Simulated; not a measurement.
# CH₆AlNO: single points with varied inputs, part 2 of 2

Gaussian basis; the settings change from run to run. The steps go on from the part before.

### Step 7. wB97/aug-pcseg-2

Options: coordinates scaled by 1.05, a grid of angular degree 47, a point charge of -1.00 e beside it.

Input file in.yaml:

```yaml
crystal:
  periodic: [false, false, false]
  atoms:
    - {symbol: N, position_ang: [0.915421, -0.479786, -1.480669]}
    - {symbol: C, position_ang: [-0.208206, -0.726187, -0.773103]}
    - {symbol: O, position_ang: [-0.832167, -0.092178, 2.388694]}
    - {symbol: Al, position_ang: [-0.618195, 0.745597, 0.794921]}
    - {symbol: H, position_ang: [1.243523, -1.037206, -2.326167]}
    - {symbol: H, position_ang: [1.507942, 0.357203, -1.162996]}
    - {symbol: H, position_ang: [-0.792406, -1.634125, -1.164160]}
    - {symbol: H, position_ang: [-0.051678, -0.240210, 2.999888]}
    - {symbol: H, position_ang: [-1.976826, 1.536309, 0.196422]}
    - {symbol: H, position_ang: [0.899845, 1.516930, 0.530319]}
basis:
  gaussian: {orbitals: aug-pcseg-2, final_grid: {core_spheres: 20, valence_spheres: 16, degree: 47}, point_charges: [{charge: -1.00, position_ang: [4.742, -0.350, -0.363]}]}
hamiltonian: {xc: {name: wB97}}
```

On the command line:

```console
$ dft run in.yaml --threads 2 --pin off --events-out ev --progress --plain --max-ram 4352MiB
```

Log:

```text
Functional definition: wB97
  name "wB97"
  cite "Chai & Head-Gordon, J. Chem. Phys. 128, 084106 (2008) doi:10.1063/1.2834918"
  cite "Becke, J. Chem. Phys. 107, 8554 (1997) doi:10.1063/1.475007"
  parameter omega = 0.4/bohr
  parameter cx1 = 1.13116
  parameter cx2 = -2.74915
  parameter cx3 = 12.0900
  parameter cx4 = -5.71642
  parameter css1 = -2.55352
  parameter css2 = 11.8926
  parameter css3 = -26.9452
  parameter css4 = 17.0927
  parameter cos1 = 3.99051
  parameter cos2 = -17.0066
  parameter cos3 = 1.07292
  parameter cos4 = 8.88211
  # The coefficients of nought are those of the uniform gas.
  exchange = spin_sum(e_x_unif_sr(omega)*poly(b97_u_x, 1, cx1, cx2, cx3, cx4)) + exact_x_lr(omega)
  correlation = spin_sum(e_c_pw_same_spin*poly(b97_u_same, 1, css1, css2, css3, css4))
      + integral(e_c_pw_opposite_spin*poly(b97_u_opposite, 1, cos1, cos2, cos3, cos4))
1265 factors; their error is unknown
781 factors; integrals over basis functions are off by at most 2.9e-5 eV
mean field evaluation 1: about -11263.7659 eV, gradient 6.0e1 eV
mean field evaluation 2: about -11261.9168 eV, gradient 7.0e1 eV
mean field evaluation 4: about -11270.2726 eV, gradient 2.2e0 eV
mean field evaluation 8: about -11270.2857 eV, gradient 4.0e-2 eV
mean field evaluation 16: about -11270.2397 eV, gradient 4.4e-5 eV
mean field -11270.23969449 eV, -414.1736695296 hartree, gradient 1.9e-5 eV, S^2 0.000000; 0 other end points of the search recorded, 0 dependent functions left out
reference -11270.23967367 eV, -414.1736687644 hartree; 20, 20 occupied and 306, 306 virtual orbitals, 1265 factors
Total energy: -11270.23967367 eV, -414.1736687644 hartree
```

It took 14 s on 2 threads of Arm Neoverse V1, shared host; peak memory 0.91 GiB.

### Step 8. RPBE/def2-SVP

Set apart from the defaults: charge +1, multiplicity 2, D3(BJ) with three-body dispersion, high accuracy.

Input file in.yaml:

```yaml
crystal:
  periodic: [false, false, false]
  atoms:
    - {symbol: N, position_ang: [0.871830, -0.456939, -1.410161]}
    - {symbol: C, position_ang: [-0.198291, -0.691607, -0.736288]}
    - {symbol: O, position_ang: [-0.792540, -0.087789, 2.274947]}
    - {symbol: Al, position_ang: [-0.588757, 0.710092, 0.757067]}
    - {symbol: H, position_ang: [1.184307, -0.987816, -2.215397]}
    - {symbol: H, position_ang: [1.436135, 0.340193, -1.107615]}
    - {symbol: H, position_ang: [-0.754672, -1.556309, -1.108724]}
    - {symbol: H, position_ang: [-0.049217, -0.228771, 2.857036]}
    - {symbol: H, position_ang: [-1.882691, 1.463152, 0.187068]}
    - {symbol: H, position_ang: [0.856995, 1.444695, 0.505066]}
basis:
  gaussian: {orbitals: def2-SVP}
total_charge: 1
magnetization: {spin_polarized: true, initial_magnetization: 1}
hamiltonian: {xc: {name: RPBE}, dispersion: d3bjatm}
accuracy: high
```

Launched as before.

Log:

```text
Functional definition: RPBE
  name "RPBE"
  cite "Hammer, Hansen & Nørskov, Phys. Rev. B 59, 7413 (1999) doi:10.1103/PhysRevB.59.7413"
  cite "Perdew, Burke & Ernzerhof, Phys. Rev. Lett. 77, 3865 (1996) doi:10.1103/PhysRevLett.77.3865"
  parameter kappa = 0.804
  parameter beta = 0.06672455060314922
  exchange = rpbe_x(kappa = kappa, mu = beta*pi^2/3)
  correlation = pbe_c(beta = beta)
2072 factors; integrals over basis functions are off by at most 1.4e-8 eV
mean field evaluation 1: about -11232.8793 eV, gradient 7.1e1 eV
mean field evaluation 2: about -11081.4162 eV, gradient 1.5e2 eV
mean field evaluation 4: about -11250.0748 eV, gradient 2.1e1 eV
mean field evaluation 8: about -11252.9037 eV, gradient 9.6e0 eV
mean field evaluation 16: about -11253.6424 eV, gradient 1.2e-1 eV
mean field evaluation 32: about -11253.5343 eV, gradient 3.8e0 eV
mean field -11253.63812988 eV, -413.5635732833 hartree, gradient 2.7e-8 eV, S^2 0.755025; 5 other end points of the search recorded, 0 dependent functions left out
reference -11253.63813393 eV, -413.5635734320 hartree; 20, 19 occupied and 70, 71 virtual orbitals, 2072 factors
Total energy: -11254.59176427 eV, -413.5986187008 hartree
```

Wall time 12 s (2 threads of Arm Neoverse V1, shared host).

⟨S²⟩ 0.755.

### Step 9. PBE/def2-SVPD

Options: D3(BJ) dispersion, the search for lower states set to off.

in.yaml, as its differences from that of step 8:

```diff
@@ -14,6 +14,5 @@
 basis:
-  gaussian: {orbitals: def2-SVP}
-total_charge: 1
-magnetization: {spin_polarized: true, initial_magnetization: 1}
-hamiltonian: {xc: {name: RPBE}, dispersion: d3bjatm}
-accuracy: high
+  gaussian: {orbitals: def2-SVPD}
+hamiltonian: {xc: {name: PBE}, dispersion: d3bj}
+scf: {lower_state_search: off}
+output: {forces: true}
```

The command is unchanged.

Log:

```text
Functional definition: PBE
  name "PBE"
  cite "Perdew, Burke & Ernzerhof, Phys. Rev. Lett. 77, 3865 (1996) doi:10.1103/PhysRevLett.77.3865"
  parent pbe
  parameter kappa = 0.804
  parameter beta = 0.06672455060314922
  exchange = pbe_x(kappa = kappa, mu = beta*pi^2/3)
  correlation = pbe_c(beta = beta)
these checks for a lower state are left out or cut short: stability, starts, cluster_reference, orbital_swaps, neighbouring_geometries, increment
1142 factors; their error is unknown
mean field evaluation 1: about -11243.2709 eV, gradient 7.5e1 eV
mean field evaluation 2: about -11087.2886 eV, gradient 1.8e2 eV
mean field evaluation 4: about -11253.4908 eV, gradient 1.8e1 eV
mean field evaluation 8: about -11254.3796 eV, gradient 2.7e-1 eV
mean field evaluation 16: about -11254.3113 eV, gradient 2.1e-4 eV
mean field -11254.31130155 eV, -413.5883118857 hartree, gradient 4.4e-6 eV, S^2 0.000000; 0 other end points of the search recorded, 0 dependent functions left out
the calculation of the forces begins
reference -11254.31135610 eV, -413.5883138903 hartree; 20, 20 occupied and 115, 115 virtual orbitals, 1142 factors
Total energy: -11254.47713616 eV, -413.5944061952 hartree
Atom 0 at     0.871830    -0.456939    -1.410161 Å, force     0.291409     0.012934    -0.235648 eV/Å
Atom 1 at    -0.198291    -0.691607    -0.736288 Å, force    -0.594576     0.159658     0.657736 eV/Å
Atom 2 at    -0.792540    -0.087789     2.274947 Å, force    -0.589919    -0.321192     0.469587 eV/Å
Atom 3 at    -0.588757     0.710092     0.757067 Å, force     0.103338     0.342199    -0.788894 eV/Å
Atom 4 at     1.184307    -0.987816    -2.215397 Å, force     0.221461    -0.290142    -0.493680 eV/Å
Atom 5 at     1.436135     0.340193    -1.107615 Å, force     0.384534     0.493114     0.170833 eV/Å
Atom 6 at    -0.754672    -1.556309    -1.108724 Å, force    -0.283715    -0.403024    -0.142253 eV/Å
Atom 7 at    -0.049217    -0.228771     2.857036 Å, force     0.484535    -0.136190     0.446118 eV/Å
Atom 8 at    -1.882691     1.463152     0.187068 Å, force    -0.131403     0.077187    -0.053978 eV/Å
Atom 9 at     0.856995     1.444695     0.505066 Å, force     0.114334     0.065456    -0.029822 eV/Å
Dipole moment:     0.793521    -0.677356    -1.021090 e Å
Checks for a lower state left out: stability, starts, cluster_reference, orbital_swaps, neighbouring_geometries, increment
```

It took 1.6 s on 2 threads of Arm Neoverse V1, shared host.

Largest force 0.901 eV/Å, dipole 7.01 D.

### Step 10. PBE0/aug-pcseg-2

This run has the search for lower states set to light.

in.yaml, as its differences from that of step 9:

```diff
@@ -14,5 +14,5 @@
 basis:
-  gaussian: {orbitals: def2-SVPD}
-hamiltonian: {xc: {name: PBE}, dispersion: d3bj}
-scf: {lower_state_search: off}
+  gaussian: {orbitals: aug-pcseg-2}
+hamiltonian: {xc: {name: PBE0}}
+scf: {lower_state_search: light}
 output: {forces: true}
```

Launched as before.

Log:

```text
Functional definition: PBE0
  name "PBE0"
  cite "Adamo & Barone, J. Chem. Phys. 110, 6158 (1999) doi:10.1063/1.478522"
  cite "Perdew, Burke & Ernzerhof, Phys. Rev. Lett. 77, 3865 (1996) doi:10.1103/PhysRevLett.77.3865"
  parent pbe
  parameter a = 0.25
  parameter kappa = 0.804
  parameter beta = 0.06672455060314922
  exchange = (1 - a)*pbe_x(kappa = kappa, mu = beta*pi^2/3) + a*exact_x
  correlation = pbe_c(beta = beta)
1291 factors; their error is unknown
mean field evaluation 1: about -11253.4470 eV, gradient 7.2e1 eV
mean field evaluation 2: about -11233.8499 eV, gradient 1.2e2 eV
mean field evaluation 4: about -11262.6095 eV, gradient 6.6e0 eV
mean field evaluation 8: about -11262.7243 eV, gradient 3.3e-1 eV
mean field evaluation 16: about -11262.7245 eV, gradient 3.0e-5 eV
mean field -11262.72446663 eV, -413.8974899999 hartree, gradient 3.0e-5 eV, S^2 0.000000; 0 other end points of the search recorded, 0 dependent functions left out
the calculation of the forces begins
reference -11262.72451793 eV, -413.8974918849 hartree; 20, 20 occupied and 306, 306 virtual orbitals, 1291 factors
Total energy: -11262.72451793 eV, -413.8974918849 hartree
Atom 0 at     0.871830    -0.456939    -1.410161 Å, force     0.052926     0.027494    -0.031780 eV/Å
Atom 1 at    -0.198291    -0.691607    -0.736288 Å, force    -0.026627    -0.037004    -0.005285 eV/Å
Atom 2 at    -0.792540    -0.087789     2.274947 Å, force     0.093841    -0.013391     0.070960 eV/Å
Atom 3 at    -0.588757     0.710092     0.757067 Å, force    -0.008006     0.016043    -0.046866 eV/Å
Atom 4 at     1.184307    -0.987816    -2.215397 Å, force    -0.022251     0.019635     0.039820 eV/Å
Atom 5 at     1.436135     0.340193    -1.107615 Å, force    -0.013506    -0.033418    -0.013471 eV/Å
Atom 6 at    -0.754672    -1.556309    -1.108724 Å, force     0.014699     0.023040     0.011324 eV/Å
Atom 7 at    -0.049217    -0.228771     2.857036 Å, force    -0.087625     0.004001    -0.039014 eV/Å
Atom 8 at    -1.882691     1.463152     0.187068 Å, force     0.011308    -0.001978     0.012222 eV/Å
Atom 9 at     0.856995     1.444695     0.505066 Å, force    -0.014760    -0.004423     0.002089 eV/Å
Dipole moment:     0.805926    -0.707874    -1.041884 e Å
```

Run time: 12 s. Hardware: 2 threads of Arm Neoverse V1, shared host; peak memory 1.1 GiB.

Largest force 0.118 eV/Å, dipole 7.18 D.

### Step 11. The runs in one table

| level | charge | multiplicity | geometry | functions | energy (eV) | time |
| --- | --- | --- | --- | --- | --- | --- |
| wB97X/def2-SVPD | 0 | 1 | relaxed | 135 | -11262.359 | 5.5 s |
| wB97X/def2-SVPD | 0 | 1 | relaxed | 135 | -11262.359 | 4.8 s |
| rPW86-PBE/cc-pVTZ | 0 | 1 | relaxed | 208 | -11287.989 | 8 s |
| B3LYP/cc-pVDZ | 0 | 1 | relaxed | 90 | -11269.722 | 1.9 s |
| B3LYP/def2-TZVPD | 0 | 3 | shaken | 211 | -11267.034 | 14 s |
| wB97/aug-pcseg-2 | 0 | 1 | scaled, point charge | 326 | -11270.240 | 14 s |
| RPBE/def2-SVP | 1 | 2 | relaxed | 90 | -11254.592 | 12 s |
| PBE/def2-SVPD | 0 | 1 | relaxed | 135 | -11254.477 | 1.6 s |
| PBE0/aug-pcseg-2 | 0 | 1 | relaxed | 326 | -11262.725 | 12 s |

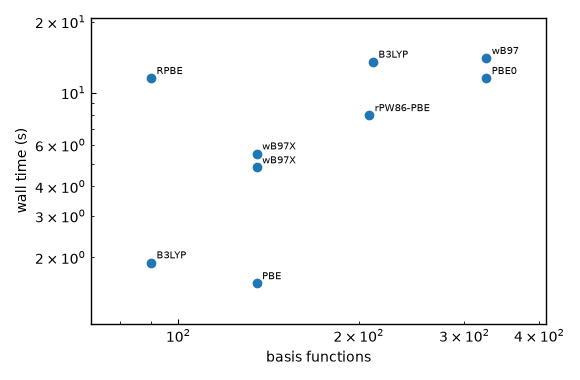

Wall time against the number of basis functions (shared host).

### Step 12. Outcome

The summary covers parts 1 to 2.

| quantity | value |
| --- | --- |
| runs | 9 |
| quickest | PBE/def2-SVPD, 1.6 s |
| slowest | wB97/aug-pcseg-2, 14 s |
| spread of total energies, same state and geometry | 33.5 eV |
| dipole, same state and geometry | 7.01 to 7.45 D |

wB97/aug-pcseg-2 took 9 times as long as PBE/def2-SVPD. The jobs differ in tasks and options as well as level. The totals spread over 34 eV; they can't be compared across methods or bases. At the PBE0-D4/def2-TZVP geometry and in the same state, runs without warnings or point charges leave forces up to 0.90 eV/Å (PBE/def2-SVPD). At that geometry and state the dipole changes by 6 % between the lowest and highest value.
